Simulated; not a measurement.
## C₉H: geometry relaxation (part 1 of 4)

System: C₉H (slab, 10 atoms in the cell).
Method: DFT PBEsol, scalar-relativistic, plane waves, PAW, spin-polarised.

The structure derives from an entry of the Crystallography Open Database. The input holds or restrains some coordinates. Forces given for the steps count only the free coordinates. It belongs to a series of runs on one base structure; here: CH put at a bridge C-C site.

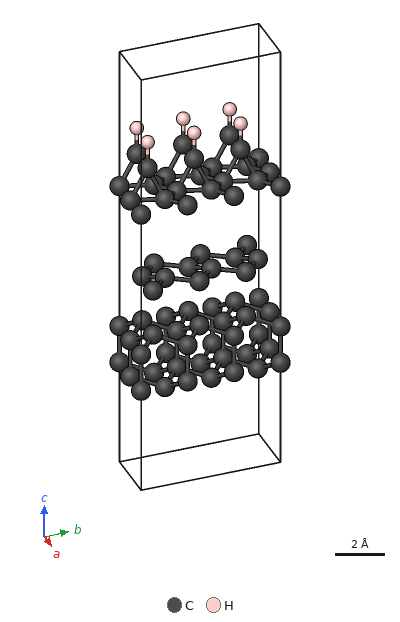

Figure 1. The input geometry (ball-and-stick view of the 2 × 3 repeat of the cell, with the vacuum cut short, seen slightly off an axis). An atom can appear more than once, as a periodic image. Near neighbours in the periodic cell (some may lie outside the picture): C has 3 C at 1.47 to 1.54 Å; C has 4 C at 1.45 to 1.54 Å; C has 2 C at 1.52 to 1.53 Å and 1 H at 1.10 Å; H has 1 C at 1.10 Å.

## Summary

```csv
quantity,value
outcome,converged under the restraints of the input
electrons treated,37
free energy,−2227.0382 eV
"work function, top face",1.74 eV
"work function, bottom face",5.21 eV
Fermi energy,2.733 eV
gap on the k-point mesh,none (metallic)
net moment of the cell,−0.02 μB
integrated absolute moment,1.65 μB
final volume,146.39 Å³
work function (upper face),1.74 eV
"largest force (length of the vector) at the end, held atoms and coordinates included",4.619 eV/Å
hardware,"2 threads of Intel Xeon @ 2.90GHz (Ice Lake), 16 GiB of memory available, shared host"
wall time,5.2 min (CPU time 9.8 min)
peak memory,0.71 GiB
```

## Remarks

The program warns: the exchange-correlation potential is rough where the density is thin.

## Input
```yaml
crystal:
  lattice:
    - [2.5129226041, 0.0, 0.0]
    - [-1.2564613021, 2.1762548129, 0.0]
    - [0.0, 0.0, 26.7683263218]
  atoms:
    - { symbol: C, position: [0.3333333333, 0.6666666667, 0.3175394642] }
    - { symbol: C, position: [0.0, 0.0, 0.3367019689] }
    - { symbol: C, position: [0.0, 0.0, 0.394189483] }
    - { symbol: C, position: [0.6666666667, 0.3333333333, 0.4133519877] }
    - { symbol: C, position: [0.6666666667, 0.3333333333, 0.4833106295] }
    - { symbol: C, position: [0.3333333333, 0.6666666667, 0.4910615016] }
    - { symbol: C, position: [0.3333333333, 0.6666666667, 0.6162635695] }
    - { symbol: C, position: [0.0, 0.0, 0.6163452149] }
    - { symbol: C, position: [0.1666666667, 0.3333333333, 0.6664043775], spin: 1.0 }
    - { symbol: H, position: [0.1666666667, 0.3333333333, 0.70749772] }
basis:
  ecutwfc: 420
kpoints:
  mp_grid: { grid: [12, 12, 1] }
hamiltonian:
  xc: pbesol
scf:
  occupations: { method: gaussian, width: 0.05 }
output:
  forces: true
  eigenvalues: true
  populations: true
  write_density: true
  write_potential: true
  elf: true
  volumetric_format: npy
magnetization:
  spin_polarized: true
relax:
  adjacent_minimum: "off"
  f_tol: 0.03
  max_steps: 70
  constraints: [{ sites: [0, 1, 2, 3] }]
efield:
  axis: 3
  dipole_correction: true
  ramp_width: 0.04
```

Command:
```bash
dft run input.yaml --threads 2 --pin off --max-ram 5120MiB --backend cpu --events-out ev --progress --plain --runs-dir out
```

## What the program printed
```
Engine: dft, x86_64-unknown-linux-gnu
Pseudopotentials: kind: paw
Pseudopotential: C, paw, valence charge 4, recommended cutoff 420 eV (normal), C.paw
Pseudopotential: H, paw, valence charge 1, recommended cutoff 420 eV (normal), H.paw
Functional definition: PBEsol
  exchange = pbesol_x
  correlation = pbesol_c
Crystal: 10 atoms, lattice volume = 146.390 Å³
Basis set: ecut = 420 eV, 2867 PW (Γ), exchange–correlation on 36×36×360 points (8 copies of the dense FFT grid, shifted against one another)
Bands: 29, of which v1, the nominal top of the filled ones, is band 19 counted from 1 (18 counted from 0)
Symmetry: 2 space group operations
k-points: 43 of 144 (time reversal used)
Non-local potential: C, projectors of the file, l = 0: 2, l = 1: 2, l = 2: 1
Non-local potential: H, projectors of the file, l = 0: 2, l = 1: 1
PAW form: soft (Blöchl's): semilocal exchange-correlation on the pseudo side does not see the compensation charge
PAW frozen core: C, regenerated for the run's functional, and the local potential with it (the file was generated under x = pbe(κ = 0.804, μ = 0.2195149727645171), c = pbe(β = 0.06672455060314922))
PAW one-centre angular grid: C, 110 points (default); XC on 64 Gauss nodes
PAW one-centre angular grid: H, 110 points (default); XC on 64 Gauss nodes
Starting moments: Σ|m| = 1 μB on 1 of 10 sites
Initial wavefunctions: pseudopotential atomic-orbital guess
Functional: x = pbesol(κ = 0.804, μ = 0.12345679012345678), c = pbesol(β = 0.046)
```
